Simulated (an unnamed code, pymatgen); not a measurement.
# Which functional gets the lattice constants of CaMoO₄ right?

Powellite (CaMoO₄), tetragonal, space group I4₁/a (No. 88), a = 5.224 Å and c = 11.428 Å, as measured (doi:10.2465/jmps.220901). The cell and the atoms were relaxed at zero pressure with four functionals in the unnamed code.

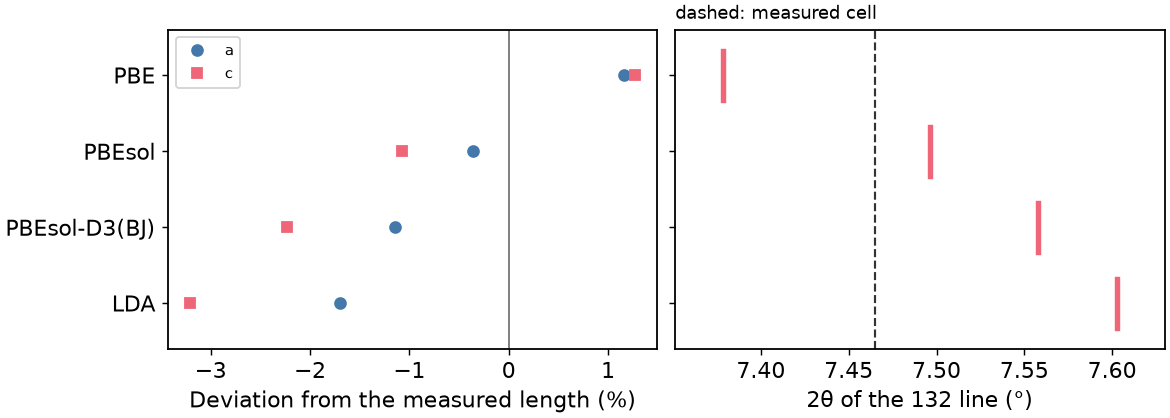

PBEsol comes closest to the measured volume (−1.8 %); LDA gives the smallest cell (−6.5 %) and PBE the largest (+3.6 %). LDA, PBEsol and PBE follow in their usual order: LDA binds most strongly, PBE least. The dispersion correction in PBEsol-D3(BJ) makes the cell's volume 2.7 % smaller than with PBEsol alone. In a powder pattern that matters: with X-rays of 0.2066 Å the (132) line stands at 7.46° for the measured cell and between 7.38° and 7.60° for the computed ones. The computed cells leave out thermal expansion and zero-point motion, which usually make a real cell slightly larger; it was measured at 298 K.

| functional | a (Å) | c (Å) | volume (%) |
| --- | --- | --- | --- |
| measured | 5.224 | 11.428 |  |
| LDA | 5.135 | 11.062 | −6.5 |
| PBEsol-D3(BJ) | 5.164 | 11.173 | −4.5 |
| PBEsol | 5.205 | 11.306 | −1.8 |
| PBE | 5.284 | 11.574 | +3.6 |

What the underlying runs cost (CaMoO4), all on 4 threads of Arm Neoverse V1, shared host:

| program | run | level | atoms | k-mesh | cutoff | wall time |
| --- | --- | --- | --- | --- | --- | --- |
| pymatgen | X-ray powder pattern | – | – | – | – | 1.6 s |
| unnamed code | cell relaxation | PBEsol | 12 | 7×7×7 | 420 eV | 51 s |
| unnamed code | cell relaxation | PBEsol-D3(BJ) | 12 | 7×7×7 | 420 eV | 51 s |
| unnamed code | cell relaxation | LDA | 12 | 7×7×7 | 420 eV | 64 s |
| unnamed code | cell relaxation | PBE | 12 | 7×7×7 | 420 eV | 56 s |
